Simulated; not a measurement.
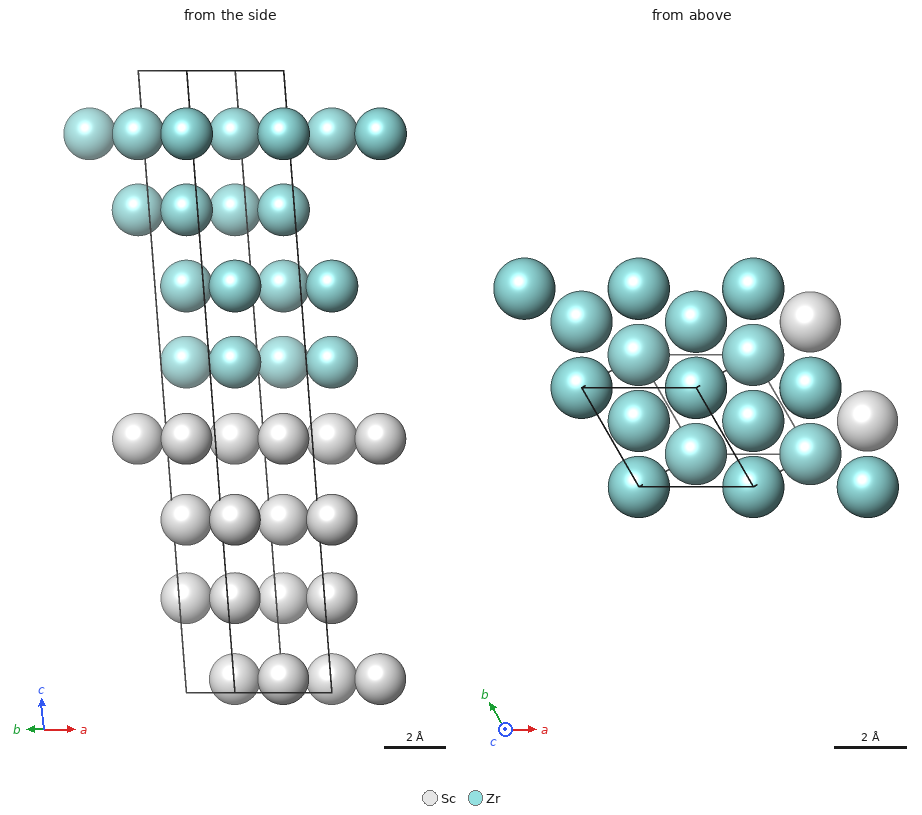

A spheres-only picture of a periodic stack of two materials, seen from the side and from above; the box is the simulation cell in a reduced setting, and 2×2 cells are drawn in the plane (a layer on the cell's face shows at both ends).

Q: What is joined to what, and on which faces?

A: Sc (1 1 1) (Fm-3m, 4 atoms) and Zr (1 1 1) (Fm-3m, 4 atoms).

Q: Give the in-plane cell and the period of the stack.

A: The in-plane vectors are 3.22 and 3.22 Å long, those of Sc, to which Zr is strained; the stack repeats after 20.6 Å.

The atoms and the stacking vector were relaxed with the program, DFT PBEsol, scalar-relativistic, plane waves, PAW, the in-plane cell held. The two parents, named as they started, are listed structures, not always the stable forms, and thin layers can change their stacking on relaxation.

The PBEsol cell relaxation behind this (8 atoms in its input) took 4.1 min on one thread (processor not recorded). The program was a development build.
